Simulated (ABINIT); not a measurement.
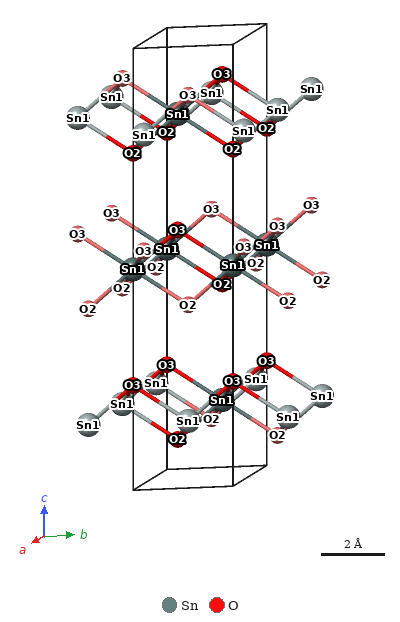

The structure as given in the input (ball-and-stick view of the cell 3 times as large as that of the calculation, set on its symmetry axes, seen slightly off an axis; neighbours outside the cell are drawn fainter; atoms are numbered from 1 in the order of the input). Near neighbours in the crystal (not all of them lie inside the picture): Sn has 6 O at 2.13 Å; O has 3 Sn at 2.13 Å.

# Dielectric calculation of SnO$_{2}$ (part 1 of 3)

- system: SnO$_{2}$ (R-3m, 3 atoms in the cell)
- method: Kohn-Sham DFT of a periodic cell, LDA, PseudoDojo NC SR LDA v0.4.1 standard, no spin polarisation (ABINIT 10.8.3)

The structure derives from a Materials Project entry.

## Input
```
# Datasets
ndtset 3

# Pseudopotentials
pp_dirpath "./"
pseudos "Sn.upf, O.upf"

# Structure
acell 3*1.0
rprim
     3.0558630302     1.7643033431     9.0718052197
    -3.0558630302     1.7643033431     9.0718052197
     0.0000000000    -3.5286066862     9.0718052197
ntypat 2
znucl 50 8
natom 3
typat 1 2 2
xred
            1/2            1/2            1/2
   0.7628300000   0.7628300000   0.7628300000
   0.2371700000   0.2371700000   0.2371700000

# Plane-wave basis
ecut 35.0

# k points
ngkpt 8 8 8
nshiftk 1
shiftk 0.0 0.0 0.0

# Exchange and correlation
ixc 7

# Bands and occupations
nband 13
occopt 1

# SCF cycle
nstep 80
diemac 6.0

# Output
prteig 0
prtebands 0
prtwf 0
prtden 0
prtpot 0

# Dataset 1: ground state
kptopt1 1
tolvrs1 1.0e-15
prtwf1 1

# Dataset 2: derivatives of the wave functions by k
iscf2 -3
rfelfd2 2
rfdir2 1 1 1
getwfk2 1
kptopt2 2
nqpt2 1
qpt2 0.0 0.0 0.0
tolwfr2 1.0e-18
prtwf2 1

# Dataset 3: response at q = 0 to electric field
rfelfd3 3
rfdir3 1 1 1
getwfk3 1
getddk3 2
kptopt3 2
nqpt3 1
qpt3 0.0 0.0 0.0
tolvrs3 1.0e-8
```

## File mrgddb.in
```
merged_DDB
SnO2
2
runo_DS1_DDB
runo_DS3_DDB
```

## File anaddb.abi
```
ddb_filepath "merged_DDB"
output_file "anaddb.abo"
outdata_prefix "ana"
asr 1
chneut 1
dipdip 1
dieflag 2
enunit 0
```

Hardware: 4 threads of AMD EPYC (Zen 5), 64 GiB of memory available, shared host.

Launch command:
```bash
mpirun --bind-to none -np 4 abinit run.abi > log 2>&1
mrgddb < mrgddb.in > mrgddb.log 2>&1
anaddb anaddb.abi > anaddb.log 2>&1
```

## Output
```
.Version 10.8.3 of ABINIT
 DATASET    1 : space group R-3 m (#166); Bravais hR (rhombohedral)
================================================================================
 Values of the parameters that define the memory need for DATASET  1.
     intxc =       0    ionmov =       0      iscf =       7    lmnmax =       6
     lnmax =       6     mgfft =      54  mpssoang =       3    mqgrid =    3001
     natom =       3  nloc_mem =       1    nspden =       1   nspinor =       1
    nsppol =       1      nsym =      12    n1xccc =    2501    ntypat =       2
    occopt =       1   xclevel =       1
       mpw =        2920          nfft =      157464          nkpt =          65
================================================================================
================================================================================

 DATASET    2 : space group R-3 m (#166); Bravais hR (rhombohedral)
================================================================================
 Values of the parameters that define the memory need for DATASET  2 (RF).
     intxc =       0      iscf =      -3    lmnmax =       6     lnmax =       6
     mgfft =      54  mpssoang =       3    mqgrid =    3001     natom =       3
  nloc_mem =       1    nspden =       1   nspinor =       1    nsppol =       1
      nsym =      12    n1xccc =    2501    ntypat =       2    occopt =       1
   xclevel =       1
      nfft =      157464          nkpt =         260
================================================================================
================================================================================

 DATASET    3 : space group R-3 m (#166); Bravais hR (rhombohedral)
================================================================================
 Values of the parameters that define the memory need for DATASET  3 (RF).
     intxc =       0      iscf =       7    lmnmax =       6     lnmax =       6
     mgfft =      54  mpssoang =       3    mqgrid =    3001     natom =       3
  nloc_mem =       1    nspden =       1   nspinor =       1    nsppol =       1
      nsym =      12    n1xccc =    2501    ntypat =       2    occopt =       1
   xclevel =       1
      nfft =      157464          nkpt =         260
================================================================================
================================================================================

--------------------------------------------------------------------------------
------------- Echo of variables that govern the present computation ------------
--------------------------------------------------------------------------------
 -outvars: echo values of preprocessed input variables --------
            acell      1.0000000000E+00  1.0000000000E+00  1.0000000000E+00 Bohr
              amu      1.18710000E+02  1.59994000E+01
           diemac      6.00000000E+00
             ecut      3.50000000E+01 Hartree
           getddk1          0
           getddk2          0
           getddk3          2
           getwfk1          0
           getwfk2          1
           getwfk3          1
             iscf1          7
             iscf2         -3
             iscf3          7
                       outvar_i_n : Printing only first  50 k-points.
              ixc           7
           jdtset        1    2    3
                       outvar_i_n : Printing only first  50 k-points.
           kptopt1          1
           kptopt2          2
           kptopt3          2
         kptrlatt        8    0    0      0    8    0      0    0    8
          kptrlen      4.88938085E+01
            natom           3
            nband1         13
            nband2         13
            nband3         13
           ndtset           3
            ngfft          54      54      54
             nkpt1         65
             nkpt2        260
             nkpt3        260
             nqpt1          0
             nqpt2          1
             nqpt3          1
            nstep          80
             nsym          12
           ntypat           2
        optdriver1          0
        optdriver2          1
        optdriver3          1
           prtden           0
        prtebands           0
           prteig           0
            prtwf1          1
            prtwf2          1
            prtwf3          0
           rfelfd1          0
           rfelfd2          2
           rfelfd3          3
            rprim      3.0558630302E+00  1.7643033431E+00  9.0718052197E+00
                      -3.0558630302E+00  1.7643033431E+00  9.0718052197E+00
                       0.0000000000E+00 -3.5286066862E+00  9.0718052197E+00
          spgroup         166
           tolvrs1     1.00000000E-15
           tolvrs2     0.00000000E+00
           tolvrs3     1.00000000E-08
           tolwfr1     0.00000000E+00
           tolwfr2     1.00000000E-18
           tolwfr3     0.00000000E+00
            typat      1  2  2
                       outvars : Printing only first  50 k-points.
           xangst     -5.5468492916E-17  2.7694579837E-17  7.2008888711E+00
                      -2.5215597614E-16  5.2057736625E-17  1.0986108115E+01
                       4.8170312710E-17  1.3616380660E-17  3.4156696271E+00
            xcart     -1.0482026023E-16  5.2335171064E-17  1.3607707830E+01
                      -4.7650573592E-16  9.8374864956E-17  2.0760735527E+01
                       9.1028698422E-17  2.5731230273E-17  6.4546801319E+00
             xred      5.0000000000E-01  5.0000000000E-01  5.0000000000E-01
                       7.6283000000E-01  7.6283000000E-01  7.6283000000E-01
                       2.3717000000E-01  2.3717000000E-01  2.3717000000E-01
            znucl       50.00000    8.00000

================================================================================

 chkinp: Checking input parameters for consistency, jdtset=   1.

 chkinp: Checking input parameters for consistency, jdtset=   2.

 chkinp: Checking input parameters for consistency, jdtset=   3.

================================================================================
== DATASET  1 ==================================================================

--- !DatasetInfo
iteration_state: {dtset: 1, }
dimensions: {natom: 3, nkpt: 65, mband: 13, nsppol: 1, nspinor: 1, nspden: 1, mpw: 2920, }
cutoff_energies: {ecut:  35.0, pawecutdg:  -1.0, }
electrons: {nelect:   2.60000000E+01, charge:   0.00000000E+00, occopt:   1.00000000E+00, tsmear:   1.00000000E-02, }
meta: {optdriver: 0, ionmov: 0, optcell: 0, iscf: 7, paral_kgb: 0, }
...

 Exchange-correlation functional for the present dataset will be:
  LDA: Perdew-Wang 92 LSD fit to Ceperley-Alder data - ixc=7
  J.P.Perdew and Y.Wang, PRB 45, 13244 (1992)

 Real(R)+Recip(G) space primitive vectors, cartesian coordinates (Bohr,Bohr^-1):
 R(1)=  3.0558630  1.7643033  9.0718052  G(1)=  0.1636199  0.0944660  0.0367439
 R(2)= -3.0558630  1.7643033  9.0718052  G(2)= -0.1636199  0.0944660  0.0367439
 R(3)=  0.0000000 -3.5286067  9.0718052  G(3)=  0.0000000 -0.1889320  0.0367439
 Unit cell volume ucvol=  2.9346216E+02 bohr^3
 Angles (23,13,12)=  3.65937182E+01  3.65937182E+01  3.65937182E+01 degrees

 getcut: wavevector=  0.0000  0.0000  0.0000  ngfft=  54  54  54
         ecut(hartree)=     35.000   => boxcut(ratio)=   2.08367

--- Pseudopotential description ------------------------------------------------
- pspini: atom type   1  psp file is ./Sn.upf
  50.00000  14.00000  180309                  znucl, zion, pspdat
12 -1012 2 -1 1608                            pspcod,pspxc,lmax,lloc,mmax
     nproj     2     2     2

- pspini: atom type   2  psp file is ./O.upf
   8.00000   6.00000  201201                  znucl, zion, pspdat
12 -1012 2 -1 926                             pspcod,pspxc,lmax,lloc,mmax
     nproj     2     2     1

   1.17083060E+03                                ecore*ucvol(ha*bohr**3)
--------------------------------------------------------------------------------

================================================================================

--- !BeginCycle
iteration_state: {dtset: 1, }
solver: {iscf: 7, nstep: 80, nline: 4, wfoptalg: 0, }
tolerances: {tolvrs: 1.00E-15, }
...

     iter   Etot(hartree)      deltaE(h)  residm     vres2
 ETOT  1  -110.80895037648    -1.108E+02 3.920E-01 7.007E+02
 ETOT  2  -111.56505614954    -7.561E-01 4.601E-02 1.588E+02
 ETOT  3  -111.58544266277    -2.039E-02 8.666E-02 7.927E+01
 ETOT  4  -111.59251307805    -7.070E-03 6.739E-03 2.416E+01
 ETOT  5  -111.59517508000    -2.662E-03 2.302E-03 2.780E-02
 ETOT  6  -111.59520426844    -2.919E-05 2.722E-04 4.595E-03
 ETOT  7  -111.59520822622    -3.958E-06 5.859E-05 8.703E-04
 ETOT  8  -111.59520882421    -5.980E-07 8.387E-06 2.332E-04
 ETOT  9  -111.59520895268    -1.285E-07 1.867E-06 8.277E-06
 ETOT 10  -111.59520897282    -2.014E-08 2.993E-07 1.327E-07
 ETOT 11  -111.59520897664    -3.814E-09 6.872E-08 9.183E-08
 ETOT 12  -111.59520897744    -8.068E-10 1.508E-08 4.348E-10
 ETOT 13  -111.59520897761    -1.676E-10 3.026E-09 3.529E-09
 ETOT 14  -111.59520897765    -4.034E-11 1.313E-09 4.721E-11
 ETOT 15  -111.59520897766    -1.309E-11 2.608E-10 1.146E-10
 ETOT 16  -111.59520897767    -5.343E-12 1.174E-10 6.330E-12
 ETOT 17  -111.59520897767     2.075E-12 2.311E-11 1.154E-12
 ETOT 18  -111.59520897767     1.492E-12 1.071E-11 2.960E-13
 ETOT 19  -111.59520897767    -2.416E-13 2.095E-12 3.491E-14
 ETOT 20  -111.59520897767    -1.393E-12 9.906E-13 6.936E-14
 ETOT 21  -111.59520897767     1.421E-13 1.931E-13 4.719E-15
 ETOT 22  -111.59520897766     4.249E-12 9.239E-14 8.007E-15
 ETOT 23  -111.59520897766     2.132E-13 1.799E-14 6.348E-15
 ETOT 24  -111.59520897766    -1.251E-12 8.662E-15 5.539E-15
 ETOT 25  -111.59520897766    -1.052E-12 1.688E-15 3.106E-15
 ETOT 26  -111.59520897767    -8.185E-12 8.149E-16 9.329E-17

 At SCF step   26       vres2   =  9.33E-17 < tolvrs=  1.00E-15 =>converged.

 Cartesian components of stress tensor (hartree/bohr^3)
  sigma(1 1)=  3.66090362E-04  sigma(3 2)=  0.00000000E+00
  sigma(2 2)=  3.66090362E-04  sigma(3 1)=  0.00000000E+00
  sigma(3 3)=  2.94401974E-04  sigma(2 1)=  0.00000000E+00

--- !ResultsGS
iteration_state: {dtset: 1, }
comment   : Summary of ground state results
lattice_vectors:
- [  3.0558630,   1.7643033,   9.0718052, ]
- [ -3.0558630,   1.7643033,   9.0718052, ]
- [  0.0000000,  -3.5286067,   9.0718052, ]
lattice_lengths: [   9.73390,    9.73390,    9.73390, ]
lattice_angles: [ 36.594,  36.594,  36.594, ] # degrees, (23, 13, 12)
lattice_volume:   2.9346216E+02
convergence: {deltae: -8.185E-12, res2:  9.329E-17, residm:  8.149E-16, diffor: null, }
etotal    :  -1.11595209E+02
entropy   :   0.00000000E+00
fermie    :   6.44276816E-02
cartesian_stress_tensor: # hartree/bohr^3
- [  3.66090362E-04,   0.00000000E+00,   0.00000000E+00, ]
- [  0.00000000E+00,   3.66090362E-04,   0.00000000E+00, ]
- [  0.00000000E+00,   0.00000000E+00,   2.94401974E-04, ]
pressure_GPa:  -1.0068E+01
xred      :
- [  5.0000E-01,   5.0000E-01,   5.0000E-01, Sn]
- [  7.6283E-01,   7.6283E-01,   7.6283E-01,  O]
- [  2.3717E-01,   2.3717E-01,   2.3717E-01,  O]
cartesian_forces: # hartree/bohr
- [ -0.00000000E+00,  -0.00000000E+00,  -0.00000000E+00, ]
- [  5.90975587E-18,  -2.76953127E-18,   1.28478984E-02, ]
- [ -5.90975587E-18,   2.76953127E-18,  -1.28478984E-02, ]
force_length_stats: {min:   0.00000000E+00, max:   1.28478984E-02, mean:   8.56526561E-03, }
...

 Integrated electronic density in atomic spheres:
 ------------------------------------------------
 Atom  Sphere_radius  Integrated_density
    1        2.00000         10.46702150
    2        2.00000          6.15023711
    3        2.00000          6.15023711
================================================================================

 ----iterations are completed or convergence reached----

 Mean square residual over all n,k,spin=   96.955E-20; max=  81.494E-17
 reduced coordinates (array xred) for    3 atoms
       0.500000000000      0.500000000000      0.500000000000
       0.762830000000      0.762830000000      0.762830000000
       0.237170000000      0.237170000000      0.237170000000
 rms dE/dt=  9.5166E-02; max dE/dt=  1.1655E-01; dE/dt below (all hartree)
    1       0.000000000000      0.000000000000      0.000000000000
    2      -0.116553631903     -0.116553631903     -0.116553631903
    3       0.116553631903      0.116553631903      0.116553631903

 cartesian coordinates (angstrom) at end:
    1     -0.00000000000000     0.00000000000000     7.20088887113902
    2     -0.00000000000000     0.00000000000000    10.98610811514195
    3      0.00000000000000     0.00000000000000     3.41566962713608

 cartesian forces (hartree/bohr) at end:
    1     -0.00000000000000    -0.00000000000000    -0.00000000000000
    2      0.00000000000000    -0.00000000000000     0.01284789841499
    3     -0.00000000000000     0.00000000000000    -0.01284789841499
 frms,max,avg= 6.0565574E-03 1.2847898E-02   0.000E+00  0.000E+00  0.000E+00 h/b

 cartesian forces (eV/Angstrom) at end:
    1     -0.00000000000000    -0.00000000000000    -0.00000000000000
    2      0.00000000000000    -0.00000000000000     0.66066549967251
    3     -0.00000000000000     0.00000000000000    -0.66066549967251
 frms,max,avg= 3.1144070E-01 6.6066550E-01   0.000E+00  0.000E+00  0.000E+00 e/A
 length scales=  1.000000000000  1.000000000000  1.000000000000 bohr
              =  0.529177210544  0.529177210544  0.529177210544 angstroms
 Fermi (or HOMO) energy (hartree) =   0.06443   Average Vxc (hartree)=  -0.39535
 Eigenvalues (hartree) for nkpt=  65  k points:
 kpt#   1, nband= 13, wtk=  0.00195, kpt=  0.0000  0.0000  0.0000 (reduced coord)
  -0.66645   -0.66159   -0.66159   -0.65322   -0.65322   -0.58659   -0.51608   -0.07963
   0.01692    0.01692    0.03048    0.03048    0.06061
 prteigrs : prtvol=0 or 1, do not print more k-points.

--- !EnergyTerms
iteration_state     : {dtset: 1, }
comment             : Components of total free energy in Hartree
kinetic             :  6.93515220210173E+01
hartree             :  3.32374639972204E+01
xc                  : -2.99759999753166E+01
Ewald energy        : -6.52851045800865E+01
psp_core            :  3.98971576866468E+00
local_psp           : -9.49975373459485E+01
non_local_psp       : -2.79152688632237E+01
total_energy        : -1.11595208977673E+02
total_energy_eV     : -3.03666033469242E+03
band_energy         : -8.97832975669734E+00
...

 Cartesian components of stress tensor (hartree/bohr^3)
  sigma(1 1)=  3.66090362E-04  sigma(3 2)=  0.00000000E+00
  sigma(2 2)=  3.66090362E-04  sigma(3 1)=  0.00000000E+00
  sigma(3 3)=  2.94401974E-04  sigma(2 1)=  0.00000000E+00

-Cartesian components of stress tensor (GPa)         [Pressure= -1.0068E+01 GPa]
- sigma(1 1)=  1.07707503E+01  sigma(3 2)=  0.00000000E+00
- sigma(2 2)=  1.07707503E+01  sigma(3 1)=  0.00000000E+00
- sigma(3 3)=  8.66160511E+00  sigma(2 1)=  0.00000000E+00

================================================================================
== DATASET  2 ==================================================================

--- !DatasetInfo
iteration_state: {dtset: 2, }
dimensions: {natom: 3, nkpt: 260, mband: 13, nsppol: 1, nspinor: 1, nspden: 1, mpw: 2922, }
cutoff_energies: {ecut:  35.0, pawecutdg:  -1.0, }
electrons: {nelect:   2.60000000E+01, charge:   0.00000000E+00, occopt:   1.00000000E+00, tsmear:   1.00000000E-02, }
meta: {optdriver: 1, rfelfd: 2, }
...

 mkfilename : getwfk/=0, take file _WFK from output of DATASET   1.

 Exchange-correlation functional for the present dataset will be:
  LDA: Perdew-Wang 92 LSD fit to Ceperley-Alder data - ixc=7
  J.P.Perdew and Y.Wang, PRB 45, 13244 (1992)

 Real(R)+Recip(G) space primitive vectors, cartesian coordinates (Bohr,Bohr^-1):
 R(1)=  3.0558630  1.7643033  9.0718052  G(1)=  0.1636199  0.0944660  0.0367439
 R(2)= -3.0558630  1.7643033  9.0718052  G(2)= -0.1636199  0.0944660  0.0367439
 R(3)=  0.0000000 -3.5286067  9.0718052  G(3)=  0.0000000 -0.1889320  0.0367439
 Unit cell volume ucvol=  2.9346216E+02 bohr^3
 Angles (23,13,12)=  3.65937182E+01  3.65937182E+01  3.65937182E+01 degrees
 setup1 : take into account q-point for computing boxcut.

 getcut: wavevector=  0.0000  0.0000  0.0000  ngfft=  54  54  54
         ecut(hartree)=     35.000   => boxcut(ratio)=   2.08367
```

Time and hardware: the ABINIT run behind this (3 atoms in its input) took 7.7 min of wall time on 4 MPI ranks of AMD EPYC 9R45 (Zen 5). The machine was shared with other jobs.
